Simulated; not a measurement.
# Ga_Mg in MgO: formation energy and charge states

Ga on a Mg site (Ga_Mg) in MgO (Fm3̄m), in a supercell of 54 atoms. The total energies were computed with r²SCAN. Formation energies are given with chemical potentials of the pure elements. For Mg that is the Mg-rich limit. Other conditions shift all charge states alike, by an amount that depends on the compounds of Ga too. The solid line is the lowest formation energy, dotted lines continue each charge state, and the slope is the charge.

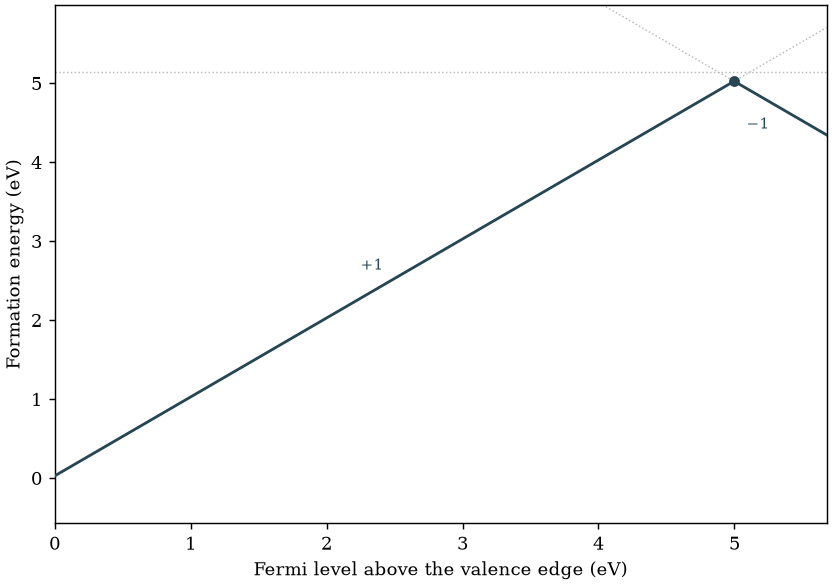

## Read from the plot

1. Which charge state is the lowest with the Fermi level 2.3 eV above the valence edge, and what does the defect cost there?
2. Where is the level ε(+1/−1)?
3. Does it act as a donor or an acceptor when the Fermi level is in the middle of the gap?

## Answers

1. +1, at 2.33 eV.
2. 5.00 eV above the valence edge, which is 0.68 eV below the conduction edge.
3. As a donor: it is positively charged.

Charge states from +1 to −1 were run. Charged states carry corrections for the periodic images and the potential's zero, of up to 0.36 eV. The gap is 5.68 eV in r²SCAN, as a rule still less than the measured one. Ga is taken from the pure element. If one of its compounds is more stable under these conditions, the defect costs more, by the same amount in every charge state.

Wall times in the study that this comes from, which may hold more runs than are used here, all on 4 threads of Arm Neoverse N1, shared host:

| run | level | formula | atoms | charge | k-mesh | cutoff | runs | wall time |
| --- | --- | --- | --- | --- | --- | --- | --- | --- |
| relaxation of atoms | r2SCAN | Mg26GaO27 | 54 | -1 | 1×1×1 | 500 eV | 1 | 1.8 min |
| relaxation of atoms | r2SCAN, spin-polarised | Mg26GaO27 | 54 | 0 | 1×1×1 | 500 eV | 1 | 3.5 min |
| relaxation of atoms | r2SCAN | Mg26GaO27 | 54 | +1 | 1×1×1 | 500 eV | 1 | 100 s |
| SCF and bands | r2SCAN | MgO | 2 | 0 | 3×3×3 | 500 eV | 1 | 1.3 s |
| SCF, from a saved state | r2SCAN | Mg26GaO27 | 54 | -1 | 2×2×2 | 500 eV | 1 | 1.8 min |
| SCF, from a saved state | r2SCAN, spin-polarised | Mg26GaO27 | 54 | 0 | 2×2×2 | 500 eV | 2 | 4.2 to 4.5 min each |
| SCF and fields at the nuclei, from a saved state | r2SCAN, spin-polarised | Mg26GaO27 | 54 | 0 | 2×2×2 | 500 eV | 1 | 4.6 min |
| SCF, from a saved state | r2SCAN | Mg26GaO27 | 54 | +1 | 2×2×2 | 500 eV | 1 | 1.8 min |
| SCF and bands | r2SCAN | MgO | 2 | 0 | 6×6×6 | 500 eV | 1 | 1.6 s |
| place-levels (post-processing) | r2SCAN | Mg26GaO27 | 54 | 0 | – | – | 1 | 0.51 s |

Each time is that of one step. Some steps read the files of earlier runs, which need not all be listed here.
